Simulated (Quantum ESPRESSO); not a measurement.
# MgNi3C (Pm-3m): phonons by level of theory, part 2 of 4

Wanted: the same phonon run on MgNi3C (Pm-3m) at several levels.

Quantum ESPRESSO 7.5; DFT LDA, scalar-relativistic, plane waves, PseudoDojo norm-conserving pseudopotentials.

So far. Step 2 (A first look): No gap opens on this mesh, so smearing is kept; the start stands at -11 GPa. Step 4 (Ground state): The cell stands at 0.08 GPa, close enough for phonons.

### Step 5. Linear response at Γ

At q = 0 one unit cell holds all displacements; symmetry groups them into irreducible representations that are solved one by one. With smeared occupations no response to a homogeneous field can be asked.

ph.in

```
phonons
&INPUTPH
  prefix       = 'x'
  outdir       = './tmp'
  fildyn       = 'g.dyn'
  tr2_ph       = 1.0d-18
  alpha_mix(1) = 0.4
  nmix_ph      = 8
/
0.000000000000 0.000000000000 0.000000000000
```

Started as:

```bash
> OMP_NUM_THREADS=1 mpirun -n 4 ph.x -nk 4 -in ph.in > ph.out
```

What it wrote:

```text
[banners, grids, parts of the stress and lines that vanish by symmetry left out]
[banner, memory and clock lines left out]
Program PHONON v.7.5

     ./tmp/x.save/

     IMPORTANT: XC functional enforced from input :
     Exchange-correlation= PW
                           (   1   4   0   0   0   0   0)
     Any further DFT definition will be discarded
     Please, verify this is what you really want

     G-vector sticks info

     Reading collected, re-writing distributed wavefunctions in ./tmp/

     Number and degeneracy of irreps per q-point
       N         xq(1)         xq(2)         xq(3)   N irreps
       1   0.000000000   0.000000000   0.000000000       5
        3   3   3   3   3

     Calculation of q =    0.0000000   0.0000000   0.0000000

     phonons

     bravais-lattice index     =            1
     lattice parameter (alat)  =       7.0567  a.u.
     unit-cell volume          =     351.4032 (a.u.)^3
     number of atoms/cell      =            5
     number of atomic types    =            3
     kinetic-energy cut-off    =      98.0000  Ry
     charge density cut-off    =     392.0000  Ry
     convergence threshold     =      1.0E-18
     beta                      =       0.4000
     number of iterations used =            8
     Exchange-correlation= PW
                           (   1   4   0   0   0   0   0)

     celldm(1)=    7.05670  celldm(2)=    0.00000  celldm(3)=    0.00000
     celldm(4)=    0.00000  celldm(5)=    0.00000  celldm(6)=    0.00000

     crystal axes: (cart. coord. in units of alat)
               a(1) = (  1.0000  0.0000  0.0000 )
               a(2) = (  0.0000  1.0000  0.0000 )
               a(3) = (  0.0000  0.0000  1.0000 )

     reciprocal axes: (cart. coord. in units 2 pi/alat)
               b(1) = (  1.0000  0.0000  0.0000 )
               b(2) = (  0.0000  1.0000  0.0000 )
               b(3) = (  0.0000  0.0000  1.0000 )

     Atoms inside the unit cell:

     Cartesian axes

     site n.  atom      mass           positions (alat units)
        1  Mg     24.3050   tau(    1) = (    0.00000    0.00000    0.00000  )
        2  Ni     58.6934   tau(    2) = (    0.00000    0.50000    0.50000  )
        3  Ni     58.6934   tau(    3) = (    0.50000    0.00000    0.50000  )
        4  Ni     58.6934   tau(    4) = (    0.50000    0.50000    0.00000  )
        5  C      12.0110   tau(    5) = (    0.50000    0.50000    0.50000  )

     Computing dynamical matrix for
                    q = (   0.0000000   0.0000000   0.0000000 )

     49 Sym.Ops. (with q -> -q+G )

     G cutoff =  494.4588  (  46297 G-vectors)     FFT grid: ( 45, 45, 45)

     number of k points=    35  Marzari-Vanderbilt smearing, width (Ry)=  0.0200
                       cart. coord. in units 2pi/alat
        k(    1) = (   0.0000000   0.0000000   0.0000000), wk =   0.0039062
        k(    2) = (   0.0000000   0.0000000   0.1250000), wk =   0.0234375
        k(    3) = (   0.0000000   0.0000000   0.2500000), wk =   0.0234375
        [... further k-points left out ...]

     PseudoPot. # 1 for Mg read from file:
     ./pseudo/Mg.upf
     Pseudo is Norm-conserving, Zval = 10.0
     Using radial grid of 1510 points,  4 beta functions with:
                l(1) =   0
                l(2) =   0
                l(3) =   1
                l(4) =   1

     PseudoPot. # 2 for Ni read from file:
     ./pseudo/Ni.upf
     Pseudo is Norm-conserving + core correction, Zval = 18.0
     Using radial grid of 1340 points,  6 beta functions with:
                l(1) =   0
                l(2) =   0
                l(3) =   1
                l(4) =   1
                l(5) =   2
                l(6) =   2

     PseudoPot. # 3 for C  read from file:
     ./pseudo/C.upf
     Pseudo is Norm-conserving + core correction, Zval =  4.0
     Using radial grid of 1234 points,  4 beta functions with:
                l(1) =   0
                l(2) =   0
                l(3) =   1
                l(4) =   1

     Mode symmetry, O_h (m-3m)  point group:

     Atomic displacements:
     There are    5 irreducible representations

     Representation     1      3 modes -  To be done

     Representation     2      3 modes -  To be done

     Representation     3      3 modes -  To be done

     Representation     4      3 modes -  To be done

     Representation     5      3 modes -  To be done

     Alpha used in Ewald sum =   2.8000

     Representation #   1 modes #   1   2   3

     Self-consistent Calculation
      iter #   1   av.it.:  11.7
      thresh= 1.000E-02 alpha_mix =  0.400 |ddv_scf|^2 =  1.479E-05
      iter #   2   av.it.:  16.9
      thresh= 3.845E-04 alpha_mix =  0.400 |ddv_scf|^2 =  1.965E-07
      iter #   3   av.it.:  16.8
      thresh= 4.433E-05 alpha_mix =  0.400 |ddv_scf|^2 =  3.080E-08
      iter #   4   av.it.:  17.9
      thresh= 1.755E-05 alpha_mix =  0.400 |ddv_scf|^2 =  5.148E-10
      iter #   5   av.it.:  18.3
      thresh= 2.269E-06 alpha_mix =  0.400 |ddv_scf|^2 =  1.250E-11
      iter #   6   av.it.:  18.6
      thresh= 3.535E-07 alpha_mix =  0.400 |ddv_scf|^2 =  2.297E-13
      iter #   7   av.it.:  18.3
      thresh= 4.793E-08 alpha_mix =  0.400 |ddv_scf|^2 =  2.385E-14
      iter #   8   av.it.:  19.1
      thresh= 1.544E-08 alpha_mix =  0.400 |ddv_scf|^2 =  2.117E-16
      iter #   9   av.it.:  18.3
      thresh= 1.455E-09 alpha_mix =  0.400 |ddv_scf|^2 =  3.262E-18
      iter #  10   av.it.:  18.1
      thresh= 1.806E-10 alpha_mix =  0.400 |ddv_scf|^2 =  3.405E-19

     End of self-consistent calculation

     Convergence has been achieved

     Representation #   2 modes #   4   5   6

     Self-consistent Calculation
      iter #   1   av.it.:  10.9
      thresh= 1.000E-02 alpha_mix =  0.400 |ddv_scf|^2 =  7.131E-06
      iter #   2   av.it.:  16.4
      thresh= 2.670E-04 alpha_mix =  0.400 |ddv_scf|^2 =  3.156E-07
      iter #   3   av.it.:  16.6
      thresh= 5.618E-05 alpha_mix =  0.400 |ddv_scf|^2 =  2.273E-08
      iter #   4   av.it.:  17.0
      thresh= 1.508E-05 alpha_mix =  0.400 |ddv_scf|^2 =  6.680E-10
[...]
End of self-consistent calculation

     Convergence has been achieved

     Representation #   3 modes #   7   8   9

     Self-consistent Calculation
[...]
End of self-consistent calculation

     Convergence has been achieved

     Representation #   4 modes #  10  11  12

     Self-consistent Calculation
[...]
End of self-consistent calculation

     Convergence has been achieved

     Representation #   5 modes #  13  14  15

     Self-consistent Calculation
[...]
iter #   3   av.it.:  17.7
      thresh= 6.445E-05 alpha_mix =  0.400 |ddv_scf|^2 =  3.309E-09
      iter #   4   av.it.:  18.6
      thresh= 5.753E-06 alpha_mix =  0.400 |ddv_scf|^2 =  1.616E-11
      iter #   5   av.it.:  18.4
      thresh= 4.020E-07 alpha_mix =  0.400 |ddv_scf|^2 =  2.427E-12
      iter #   6   av.it.:  19.1
      thresh= 1.558E-07 alpha_mix =  0.400 |ddv_scf|^2 =  2.664E-14
      iter #   7   av.it.:  18.6
      thresh= 1.632E-08 alpha_mix =  0.400 |ddv_scf|^2 =  4.606E-17
      iter #   8   av.it.:  18.2
      thresh= 6.787E-10 alpha_mix =  0.400 |ddv_scf|^2 =  9.947E-18
      iter #   9   av.it.:  18.0
      thresh= 3.154E-10 alpha_mix =  0.400 |ddv_scf|^2 =  1.013E-20

     End of self-consistent calculation

     Convergence has been achieved

     Number of q in the star =    1
     List of q in the star:
          1   0.000000000   0.000000000   0.000000000

     Diagonalizing the dynamical matrix

     q = (    0.000000000   0.000000000   0.000000000 )

 **************************************************************************
     freq (    1) =       0.161041 [THz] =       5.371764 [cm-1]
     freq (    2) =       0.161041 [THz] =       5.371764 [cm-1]
     freq (    3) =       0.161041 [THz] =       5.371764 [cm-1]
     freq (    4) =       4.232231 [THz] =     141.172014 [cm-1]
     freq (    5) =       4.232231 [THz] =     141.172014 [cm-1]
     freq (    6) =       4.232231 [THz] =     141.172014 [cm-1]
     freq (    7) =       5.389472 [THz] =     179.773428 [cm-1]
     freq (    8) =       5.389472 [THz] =     179.773428 [cm-1]
     freq (    9) =       5.389472 [THz] =     179.773428 [cm-1]
     freq (   10) =       8.768449 [THz] =     292.483988 [cm-1]
     freq (   11) =       8.768449 [THz] =     292.483988 [cm-1]
     freq (   12) =       8.768449 [THz] =     292.483988 [cm-1]
     freq (   13) =      18.886221 [THz] =     629.976537 [cm-1]
     freq (   14) =      18.886221 [THz] =     629.976537 [cm-1]
     freq (   15) =      18.886221 [THz] =     629.976537 [cm-1]
 **************************************************************************

     Mode symmetry, O_h (m-3m)  point group:

     freq (   1-   3) =          5.4  [cm-1]   --> T_1u G_15  G_4- I
     freq (   4-   6) =        141.2  [cm-1]   --> T_1u G_15  G_4- I
     freq (   7-   9) =        179.8  [cm-1]   --> T_2u G_25  G_5-
     freq (  10-  12) =        292.5  [cm-1]   --> T_1u G_15  G_4- I
     freq (  13-  15) =        630.0  [cm-1]   --> T_1u G_15  G_4- I
```

It took 35 min on 4 MPI ranks of Arm Neoverse V1, shared host.

Numbers from this step:

| Item | Value |
| --- | --- |
| largest acoustic frequency at the zone centre before the sum rule | 5.37 cm⁻¹ |
| highest optical zone-centre mode (no LO-TO term) | 630.0 cm⁻¹ |
| lowest optical zone-centre mode | 141.2 cm⁻¹ |

The acoustic modes at Γ come out as far as 5.4 cm⁻¹ from zero, where they should vanish, a small numerical error.

### Step 6. Modes with the sum rule

A rigid shift of the crystal must cost nothing, but grids and finite bases break this; the acoustic sum rule is imposed before the matrix is diagonalised again.

dynmat.in

```
&INPUT
  fildyn = 'g.dyn'
  asr    = 'simple'
  fileig = 'dynmat.eig'
/
```

Started as:

```bash
> dynmat.x -in dynmat.in > dynmat.out
```

What it wrote:

```text
[banner, memory and clock lines left out]
Program DYNMAT v.7.5

     Reading Dynamical Matrix from file g.dyn
     ...Force constants read
     ...epsilon and Z* not read (not found on file)
     A direction for q was not specified:TO-LO splitting will be absent

     Polarizability (A^3 units)
     multiply by 1.000000 for Clausius-Mossotti correction
         0.000000    0.000000    0.000000
         0.000000    0.000000    0.000000
         0.000000    0.000000    0.000000

     IR activities are in (D/A)^2/amu units

# mode   [cm-1]    [THz]      IR
    1      0.00    0.0000    0.0000
    2      0.00    0.0000    0.0000
    3      0.00    0.0000    0.0000
    4    141.09    4.2299    0.0000
    5    141.09    4.2299    0.0000
    6    141.09    4.2299    0.0000
    7    179.76    5.3891    0.0000
    8    179.76    5.3891    0.0000
    9    179.76    5.3891    0.0000
   10    292.18    8.7592    0.0000
   11    292.18    8.7592    0.0000
   12    292.18    8.7592    0.0000
   13    629.97   18.8859    0.0000
   14    629.97   18.8859    0.0000
   15    629.97   18.8859    0.0000

[end of the log left out, with the tail of the file of modes that dynmat.x writes under the same name]
```

Elapsed: 0.46 s, on 1 thread.

Numbers from this step:

| Property | Result |
| --- | --- |
| lowest optical zone-centre mode | 141.1 cm⁻¹ |

Unit eigenvectors of the mass-weighted matrix after the sum rule; no LO-TO term. Modes at Γ, with each element's share of the kinetic energy:

```csv
mode,frequency (cm⁻¹),symmetry,Mg %,Ni %,C %
1,0.0,acoustic,11,83,6
2,0.0,acoustic,11,83,6
3,0.0,acoustic,11,83,6
4,141.1,T1u,9,77,14
5,141.1,T1u,9,77,14
6,141.1,T1u,9,77,14
7,179.8,T2u,0,100,0
8,179.8,T2u,0,100,0
9,179.8,T2u,0,100,0
10,292.2,T1u,80,20,0
11,292.2,T1u,80,20,0
12,292.2,T1u,80,20,0
13,630.0,T1u,0,20,80
14,630.0,T1u,0,20,80
15,630.0,T1u,0,20,80
```

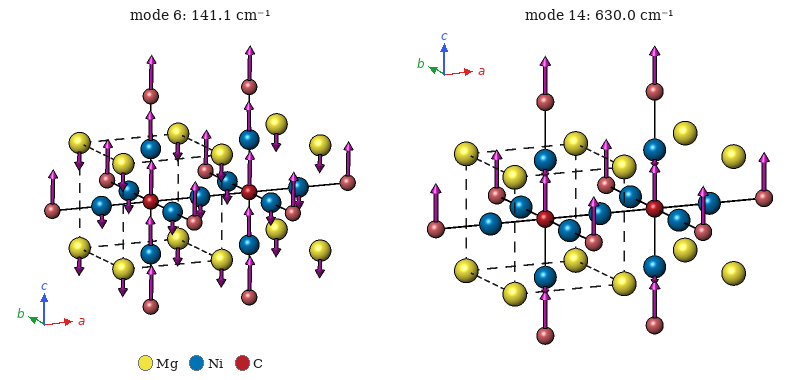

Displacement patterns of modes 6 and 14 at Γ; arrows are exaggerated. 2×1×1 cells are drawn. Some periodic images of atoms are drawn too.

The rule also moves an optical mode by 0.3 cm⁻¹.

### Step 7. Relaxation, PBE, PseudoDojo NC

Each level has its own equilibrium cell, and frequencies belong to that cell.

The potential files change with the level, under the same file names as before.

This step: DFT PBE, scalar-relativistic, plane waves, PseudoDojo norm-conserving pseudopotentials (Quantum ESPRESSO 7.5).

relax.in

```
&CONTROL
  calculation   = 'vc-relax'
  prefix        = 'x'
  outdir        = './tmp'
  pseudo_dir    = './pseudo'
  tprnfor       = .true.
  tstress       = .true.
  forc_conv_thr = 2.0d-05
  etot_conv_thr = 1.0d-07
  nstep         = 40
/
&SYSTEM
  ibrav       = 1
  celldm(1)   = 7.05670379
  nat         = 5
  ntyp        = 3
  ecutwfc     = 118
  occupations = 'smearing'
  smearing    = 'mv'
  degauss     = 0.02
/
&ELECTRONS
  conv_thr         = 1.0d-11
  mixing_beta      = 0.7
  electron_maxstep = 100
/
&IONS
/
&CELL
  press_conv_thr = 0.2
/
ATOMIC_SPECIES
 Mg     24.3050  Mg.upf
 Ni     58.6934  Ni.upf
 C      12.0110  C.upf
ATOMIC_POSITIONS crystal
 Mg     0.000000000   0.000000000   0.000000000
 Ni     0.000000000   0.500000000   0.500000000
 Ni     0.500000000   0.000000000   0.500000000
 Ni     0.500000000   0.500000000   0.000000000
 C      0.500000000   0.500000000   0.500000000
K_POINTS automatic
 6 6 6 0 0 0
```

Started as:

```bash
> OMP_NUM_THREADS=1 mpirun -n 4 pw.x -nk 4 -in relax.in > relax.out
```

What it wrote:

```text
[banners, grids, parts of the stress and lines that vanish by symmetry left out]
[banner, memory and clock lines left out]
Program PWSCF v.7.5

[...]
kinetic-energy cutoff     =     118.0000  Ry
     charge density cutoff     =     472.0000  Ry
     scf convergence threshold =      1.0E-11
[...]
energy convergence thresh.=      1.0E-07
     force convergence thresh. =      2.0E-05
     press convergence thresh. =      2.0E-01
     Exchange-correlation= PBE
                           (   1   4   3   4   0   0   0)
[...]
48 Sym. Ops., with inversion, found
[...]
number of k points=    20  Marzari-Vanderbilt smearing, width (Ry)=  0.0200
[...]
End of self-consistent calculation
[...]
the Fermi energy is    15.9316 ev
!    total energy              =   -1137.61966621 Ry
[...]
(   1   4   3   4   0   0   0)
[...]
48 Sym. Ops., with inversion, found
[...]
number of k points=    20  Marzari-Vanderbilt smearing, width (Ry)=  0.0200
[...]
End of self-consistent calculation
[...]
the Fermi energy is    14.6154 ev
!    total energy              =   -1137.63049480 Ry
[...]
convergence has been achieved in  11 iterations
[...]
atom    1 type  1   force =     0.00000000    0.00000000    0.00000000
     atom    2 type  2   force =     0.00000000    0.00000000    0.00000000
     atom    3 type  2   force =     0.00000000    0.00000000    0.00000000
     atom    4 type  2   force =     0.00000000    0.00000000    0.00000000
     atom    5 type  3   force =     0.00000000    0.00000000    0.00000000
     Total force =     0.000000     Total SCF correction =     0.000000
[...]
total   stress  (Ry/bohr**3)                   (kbar)     P=        0.03
[...]
XML data file, charge density, pseudopotentials, collected wavefunctions
```

Wall time 2.2 min (4 MPI ranks).

Relaxation path:

```csv
step,energy less that of the first step (eV),largest force (eV/Å),pressure (GPa),volume (Å³)
1,0.0000,0.0000,13.72,52.07
2,-0.1468,0.0000,-0.25,55.80
3,-0.1469,0.0000,-0.03,55.73
4,-0.1469,0.0000,0.00,55.72
5,-0.1473,0.0000,0.00,55.72
```

```csv
"conventional cell, symmetrised",before,after,change
a (Å),3.734,3.819,+2.3 %
b (Å),3.734,3.819,+2.3 %
c (Å),3.734,3.819,+2.3 %
volume (Å³/atom),10.41,11.14,+7.0 %
```

Final coordinates:

```
Mg Ni C
1.0
     3.81948    0.00000    0.00000
     0.00000    3.81948    0.00000
     0.00000    0.00000    3.81948
Mg Ni C
1 3 1
Direct
  0.00000 0.00000 0.00000
  0.00000 0.50000 0.50000
  0.50000 0.00000 0.50000
  0.50000 0.50000 0.00000
  0.50000 0.50000 0.50000
```

Read from the output:

```yaml
volume_per_atom: 11.14 Å³
pressure: 0.003000 GPa
```

The volume changes by +7.0 % from the cell with which this run began.

### Step 8. Self-consistent run for the response, PBE, PseudoDojo NC

scf.in

```
&CONTROL
  calculation = 'scf'
  prefix      = 'x'
  outdir      = './tmp'
  pseudo_dir  = './pseudo'
  tprnfor     = .true.
  tstress     = .true.
/
&SYSTEM
  ibrav       = 1
  celldm(1)   = 7.21777903
  nat         = 5
  ntyp        = 3
  ecutwfc     = 98.0
  occupations = 'smearing'
  smearing    = 'mv'
  degauss     = 0.02
/
&ELECTRONS
  conv_thr         = 1.0d-12
  mixing_beta      = 0.7
  electron_maxstep = 100
/
ATOMIC_SPECIES
 Mg     24.3050  Mg.upf
 Ni     58.6934  Ni.upf
 C      12.0110  C.upf
ATOMIC_POSITIONS crystal
 Mg     0.000000000   0.000000000   0.000000000
 Ni     0.000000000   0.500000000   0.500000000
 Ni     0.500000000   0.000000000   0.500000000
 Ni     0.500000000   0.500000000   0.000000000
 C      0.500000000   0.500000000   0.500000000
K_POINTS automatic
 8 8 8 0 0 0
```

Started as:

```bash
> OMP_NUM_THREADS=1 mpirun -n 4 pw.x -nk 4 -in scf.in > scf.out
```

What it wrote:

```text
[banners, grids, parts of the stress and lines that vanish by symmetry left out]
[banner, memory and clock lines left out]
Program PWSCF v.7.5

[...]
kinetic-energy cutoff     =      98.0000  Ry
     charge density cutoff     =     392.0000  Ry
     scf convergence threshold =      1.0E-12
[...]
Exchange-correlation= PBE
                           (   1   4   3   4   0   0   0)
[...]
48 Sym. Ops., with inversion, found
[...]
number of k points=    35  Marzari-Vanderbilt smearing, width (Ry)=  0.0200
[...]
End of self-consistent calculation
[...]
the Fermi energy is    14.6335 ev
!    total energy              =   -1137.62997835 Ry
[...]
convergence has been achieved in  10 iterations
[...]
atom    1 type  1   force =     0.00000000    0.00000000    0.00000000
     atom    2 type  2   force =     0.00000000    0.00000000    0.00000000
     atom    3 type  2   force =     0.00000000    0.00000000    0.00000000
     atom    4 type  2   force =     0.00000000    0.00000000    0.00000000
     atom    5 type  3   force =     0.00000000    0.00000000    0.00000000
     Total force =     0.000000     Total SCF correction =     0.000000
[...]
total   stress  (Ry/bohr**3)                   (kbar)     P=        0.78
[...]
XML data file, charge density, pseudopotentials, collected wavefunctions
```

The job ended after 38 s (4 MPI ranks).

Numbers from this step:

```yaml
pressure: 0.078 GPa
```

### Step 9. Zone-centre response, PBE, PseudoDojo NC

It starts from a fresh copy of the ground state of step 8.

ph.in is that of step 5.

Started as:

```bash
> OMP_NUM_THREADS=1 mpirun -n 4 ph.x -nk 4 -in ph.in > ph.out
```

What it wrote:

```text
[banners, grids, parts of the stress and lines that vanish by symmetry left out]
[banner, memory and clock lines left out]
Program PHONON v.7.5

[...]
Exchange-correlation= PBE
                           (   1   4   3   4   0   0   0)
[...]
kinetic-energy cut-off    =      98.0000  Ry
     charge density cut-off    =     392.0000  Ry
     convergence threshold     =      1.0E-18
[...]
Exchange-correlation= PBE
                           (   1   4   3   4   0   0   0)
[...]
q = (   0.0000000   0.0000000   0.0000000 )
     49 Sym.Ops. (with q -> -q+G )
     G cutoff =  517.2893  (  49317 G-vectors)     FFT grid: ( 45, 45, 45)
     number of k points=    35  Marzari-Vanderbilt smearing, width (Ry)=  0.0200
[...]
Mode symmetry, O_h (m-3m)  point group:
[...]
Representation #   1 modes #   1   2   3
[...]
End of self-consistent calculation
     Convergence has been achieved
[...]
freq (    2) =       0.893274 [THz] =      29.796428 [cm-1]
     freq (    3) =       0.893274 [THz] =      29.796428 [cm-1]
     freq (    4) =       4.347717 [THz] =     145.024233 [cm-1]
     freq (    5) =       4.347717 [THz] =     145.024233 [cm-1]
     freq (    6) =       4.347717 [THz] =     145.024233 [cm-1]
     freq (    7) =       5.137817 [THz] =     171.379114 [cm-1]
     freq (    8) =       5.137817 [THz] =     171.379114 [cm-1]
     freq (    9) =       5.137817 [THz] =     171.379114 [cm-1]
     freq (   10) =       8.673335 [THz] =     289.311318 [cm-1]
     freq (   11) =       8.673335 [THz] =     289.311318 [cm-1]
     freq (   12) =       8.673335 [THz] =     289.311318 [cm-1]
     freq (   13) =      16.939106 [THz] =     565.027740 [cm-1]
     freq (   14) =      16.939106 [THz] =     565.027740 [cm-1]
     freq (   15) =      16.939106 [THz] =     565.027740 [cm-1]
[...]
Mode symmetry, O_h (m-3m)  point group:
     freq (   1-   3) =         29.8  [cm-1]   --> T_1u G_15  G_4- I
     freq (   4-   6) =        145.0  [cm-1]   --> T_1u G_15  G_4- I
     freq (   7-   9) =        171.4  [cm-1]   --> T_2u G_25  G_5-
     freq (  10-  12) =        289.3  [cm-1]   --> T_1u G_15  G_4- I
     freq (  13-  15) =        565.0  [cm-1]   --> T_1u G_15  G_4- I
```

The job ended after 39 min (4 MPI ranks; 2.6 h of CPU time).

Numbers from this step:

| Item | Value |
| --- | --- |
| largest acoustic frequency at the zone centre before the sum rule | 29.8 cm⁻¹ |
| highest optical zone-centre mode (no LO-TO term) | 565.0 cm⁻¹ |
| lowest optical zone-centre mode | 145.0 cm⁻¹ |

The acoustic modes at Γ come out as far as 29.8 cm⁻¹ from zero, where they should vanish, a sizeable error of basis and grid.

(Part 2 of 4 ends here.)

[Host names and launcher messages were left out of these logs when they were recorded.]

[Logs are printed without paths, hosts, clocks, repeated set-up lines and the standing remarks that a program may print on its own settings, such as how far it seeks lower states.]

[Hosts, paths, dates, database ids (printed as entryN), source tags and the programs' standing remarks are cut or masked in the printed files.]
